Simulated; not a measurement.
# Formation energy and levels of the complex V_C-V_C in C (Fd-3m)

Aim: at which Fermi levels does V_C-V_C in C (Fd-3m) change its charge? The model is a cell of 128 host atoms with 2 C taken out.

Calculated with an electronic-structure code; place-levels on PBEsol runs: charge-transition levels and formation energies with image-charge correction and potential alignment at the atomic sites; PAW set soft_1.

**Measured values to reproduce.**

For C, diamond (bulk crystal), “Fermi level pinning by defects can explain the large reported carbon 1s binding energy variations in diamond” (2019, arxiv:1902.02958) quotes earlier work: band gap (band gap, experimental literature value) 5.5 eV [literature value quoted in passing in the introduction; temperature not stated].

## (1) The structure

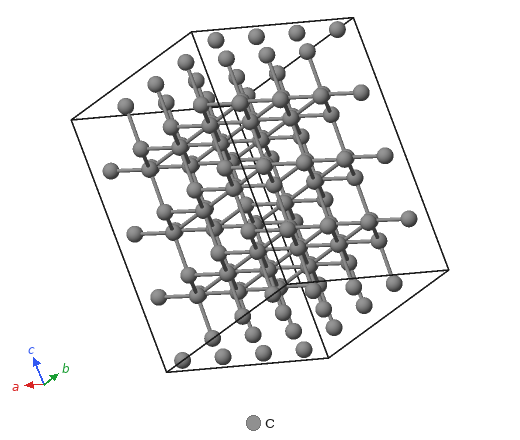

The cell as given, slightly off an axis (carbon grey). Bonds to atoms that aren't drawn are left out.

The cell holds 126 atoms: 126 C. Cell: a = 10.052 Å, b = 10.052 Å, c = 10.052 Å, α = 60.0°, β = 60.0°, γ = 60.0°. It derives from C (space group Fd-3m). Nearest the centre at fractional (0.406, 0.531, 0.531): C54 at 1.94 Å, C53 at 1.94 Å, C84 at 1.94 Å, C83 at 1.94 Å, C77 at 1.94 Å, C60 at 1.94 Å, C76 at 2.63 Å, C55 at 2.63 Å.

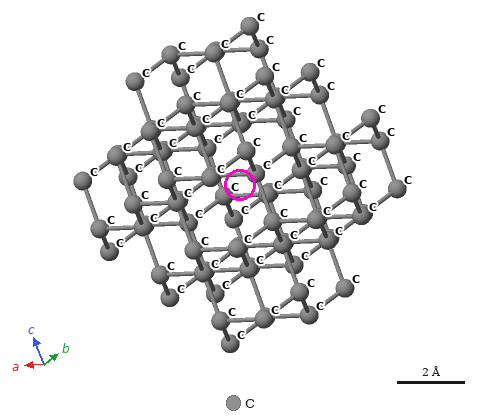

The atoms within 5 Å of the centre. A ring marks the centre wherever it is empty.

The host's dielectric constants go in as inputs: 5.87 for the electrons alone, 5.87 with the ions, from a response run on this crystal (DFPT, PBEsol) at that run's own cell.

The cell's shortest repeat is 10.1 Å.

## (2) The runs of each charge state

Levels follow from differences of total energies between charge states, each relaxed by itself.

Each atom starts 0.05 Å or so off its site in a random direction: a symmetric start keeps its symmetry, and would miss off-centre moves and Jahn–Teller distortions. Forces are taken at one point at (¼, ¼, ¼). The cell holds 2 electrons more than the neutral one, with a uniform background that keeps it neutral on the whole.

The sampling was tested on the host first: at the k-points planned (1x1x1 shifted 0.25 0.25 0.25) its energy lies 0.034 eV an atom from the dense-mesh value, so the final energies take a denser sampling.

One of the inputs; charge, spin and start change from state to state.

qm2.relax/input.yaml reads:

```yaml
crystal:
  lattice:
    - [0.0, 7.10752372, 7.10752372]
    - [7.10752372, 0.0, 7.10752372]
    - [7.10752372, 7.10752372, 0.0]
  atoms:
    - { symbol: C, position: [0.0, 0.0, 0.0] }
    - { symbol: C, position: [0.0625, 0.0625, 0.0625] }
[... 43 atom lines left out ...]
    - { symbol: C, position: [0.3125, 0.3125, 0.5625] }
[... 1 atom line left out ...]
    - { symbol: C, position: [0.3125, 0.3125, 0.8125] }
[... 3 atom lines left out ...]
    - { symbol: C, position: [0.3125, 0.5625, 0.3125] }
    - { symbol: C, position: [0.25, 0.5, 0.5] }
    - { symbol: C, position: [0.25, 0.5, 0.75] }
    - { symbol: C, position: [0.3125, 0.5625, 0.8125] }
[... 3 atom lines left out ...]
    - { symbol: C, position: [0.3125, 0.8125, 0.3125] }
    - { symbol: C, position: [0.25, 0.75, 0.5] }
    - { symbol: C, position: [0.3125, 0.8125, 0.5625] }
[... 14 atom lines left out ...]
    - { symbol: C, position: [0.5, 0.25, 0.5] }
    - { symbol: C, position: [0.5625, 0.3125, 0.5625] }
    - { symbol: C, position: [0.5, 0.25, 0.75] }
    - { symbol: C, position: [0.5625, 0.3125, 0.8125] }
[... 2 atom lines left out ...]
    - { symbol: C, position: [0.5, 0.5, 0.25] }
    - { symbol: C, position: [0.5625, 0.5625, 0.3125] }
    - { symbol: C, position: [0.5625, 0.5625, 0.5625] }
    - { symbol: C, position: [0.5, 0.5, 0.75] }
[... 3 atom lines left out ...]
    - { symbol: C, position: [0.5, 0.75, 0.25] }
    - { symbol: C, position: [0.5625, 0.8125, 0.3125] }
    - { symbol: C, position: [0.5, 0.75, 0.5] }
[... 34 atom lines left out ...]
    - { symbol: C, position: [0.8125, 0.8125, 0.8125] }
  host:
    repeats: [4, 4, 4]
    atoms:
      - { symbol: C, position: [0.0, 0.0, 0.0] }
      - { symbol: C, position: [0.25, 0.25, 0.25] }
total_charge: -2
basis:
  ecutwfc: 420
  xc_grid: 2
hamiltonian:
  xc: pbesol
  pseudopotentials: { kind: paw, paw: { folder: soft_1 }, xc_functional: pbe }
kpoints:
  mp_grid: { grid: [1, 1, 1], shift: [0.25, 0.25, 0.25] }
scf:
  occupations: { method: fixed }
  max_iter: 100
output:
  forces: true
  charged_corrections:
    epsilon: 5.87
    static_epsilon: 5.87
    defect_position: [0.40625, 0.53125, 0.53125]
relax:
  f_tol: 0.02
  max_steps: 80
  random_displacement: { amplitude: 0.05, seed: 6577 }
checkpoint:
  write: "../qm2.relax.run"
  compress: false
  write_wavefunctions: true
  write_every: 100000
```

The run is started by

```bash
$ dft run input.yaml --threads 4 --pin off --max-ram 15073MiB --backend cpu --events-out ev --progress --plain --runs-dir out
```

The relaxed structure is kept and the sampling changed to a 2×2×2 shifted mesh.

The run of this state that the levels use, under PBEsol:

qm2.point/input.yaml reads:

```yaml
crystal:
  checkpoint: "../qm2.relax.run"
  host: checkpoint
total_charge: -2
basis:
  ecutwfc: 420
  xc_grid: 2
hamiltonian:
  xc: pbesol
  pseudopotentials: { kind: paw, paw: { folder: soft_1 }, xc_functional: pbe }
kpoints:
  mp_grid: { grid: [2, 2, 2], shift: [0.5, 0.5, 0.5] }
scf:
  occupations: { method: fermi_dirac, width: 0.01 }
  max_iter: 100
output:
  forces: true
  eigenvalues: true
  charged_corrections:
    epsilon: 5.87
    static_epsilon: 5.87
    defect_position: [0.40625, 0.53125, 0.53125]
  eigenstates: { localisation: true }
  populations: true
checkpoint:
  read: "../qm2.relax.run"
  write: "../qm2.point.run"
  compress: false
  write_wavefunctions: false
  write_every: 100000
```

Relaxations under PBEsol at one point at (¼, ¼, ¼); times on 4 threads of Arm Neoverse V2, shared host:

```
charge  moment (μB)  occupations    outcome  steps  largest displacement against the far atoms (Å)     time
    −2            0        fixed  converged      5                                            0.08     68 s
    −2            2        fixed  converged      8                                            0.10  6.9 min
    −1            1        fixed  converged      7                                            0.10  4.2 min
     0            0        fixed  converged     14                                            0.11  3.6 min
     0            2        fixed  converged      6                                            0.09  3.3 min
    +1            1        fixed  converged      6                                            0.12  3.7 min
    +2            0        fixed  converged      7                                            0.12     76 s
    +2            2        fixed  converged      7                                            0.12  4.1 min
```

Single points under PBEsol at a 2×2×2 shifted mesh; times on 4 threads of Arm Neoverse V2, shared host:

| charge | moment (μB) | occupations | outcome | time |
| --- | --- | --- | --- | --- |
| −2 | 0 | fermi-dirac | converged | 1.7 min |
| −2 | 2 | fermi-dirac | converged | 30 min |
| −1 | 1 | fermi-dirac | converged | 4.3 min |
| 0 | 0 | fermi-dirac | converged | 1.7 min |
| 0 | 2 | fermi-dirac | converged | 3.9 min |
| +1 | 1 | fermi-dirac | converged | 4 min |
| +2 | 0 | fermi-dirac | converged | 87 s |
| +2 | 2 | fermi-dirac | converged | 3.7 min |

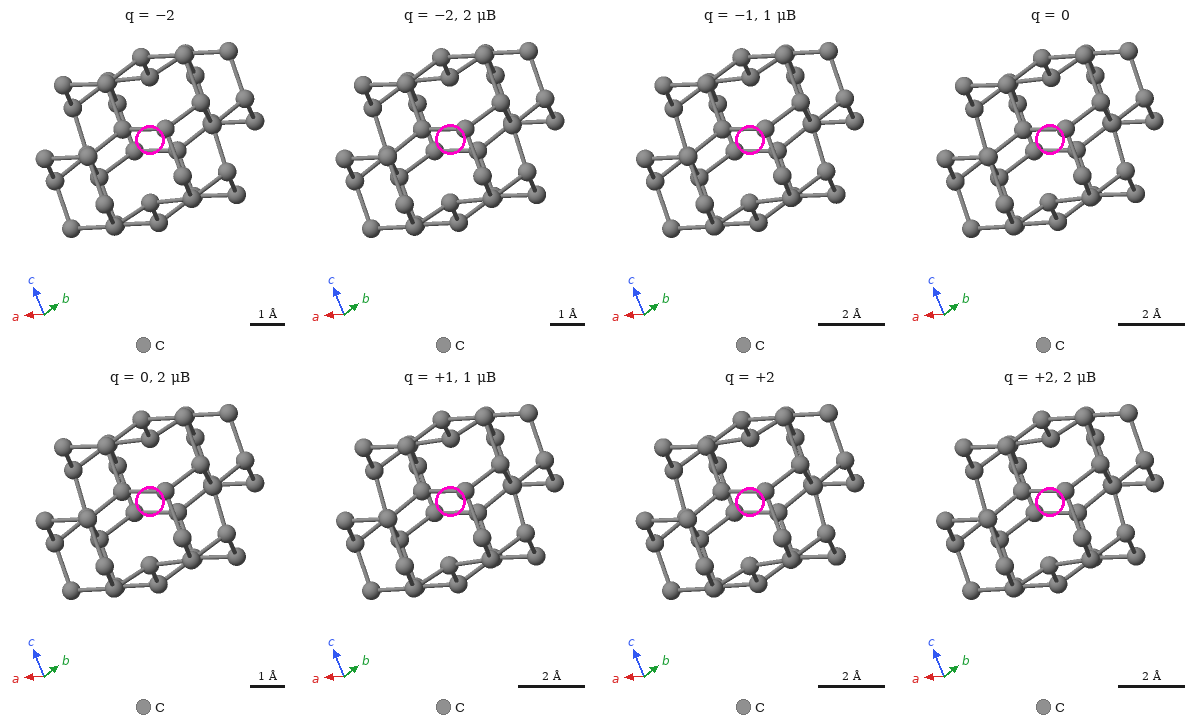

The structures near the centre after relaxation with PBEsol, by charge. A ring marks the centre wherever it is empty.

Distances (Å) from the ideal centre to the nearest atoms after relaxation with PBEsol:

| charge | moment (μB) | 1. | 2. | 3. | 4. | 5. | 6. |
| --- | --- | --- | --- | --- | --- | --- | --- |
| −2 | 0 | C 1.99 | C 1.99 | C 2.00 | C 2.00 | C 2.00 | C 2.01 |
| −2 | 2 | C 1.99 | C 1.99 | C 2.00 | C 2.00 | C 2.03 | C 2.03 |
| −1 | 1 | C 2.00 | C 2.00 | C 2.00 | C 2.01 | C 2.02 | C 2.03 |
| 0 | 0 | C 1.99 | C 2.00 | C 2.02 | C 2.03 | C 2.03 | C 2.03 |
| 0 | 2 | C 2.02 | C 2.02 | C 2.02 | C 2.02 | C 2.02 | C 2.03 |
| +1 | 1 | C 2.02 | C 2.03 | C 2.03 | C 2.03 | C 2.05 | C 2.05 |
| +2 | 0 | C 2.05 | C 2.05 | C 2.05 | C 2.05 | C 2.05 | C 2.06 |
| +2 | 2 | C 2.03 | C 2.03 | C 2.03 | C 2.03 | C 2.04 | C 2.05 |

(Part 1 of 2 ends here.)

[Logs are printed without paths, hosts, clocks, repeated set-up lines and the standing remarks that a program may print on its own settings, such as how far it seeks lower states.]

[Hosts, paths, dates, database ids (printed as entryN), source tags and the programs' standing remarks are cut or masked in the printed files.]

[Where a table of states has a column of steps, it counts the stored structures, which are thinned; the runs took as many ionic steps or more.]

[A defect's name tells the site on which it was built; relaxed atoms can leave that site.]

[For some hosts the program warned that the k-mesh of the response run may be too coarse for force constants and the static dielectric constant; such warnings are not shown here.]
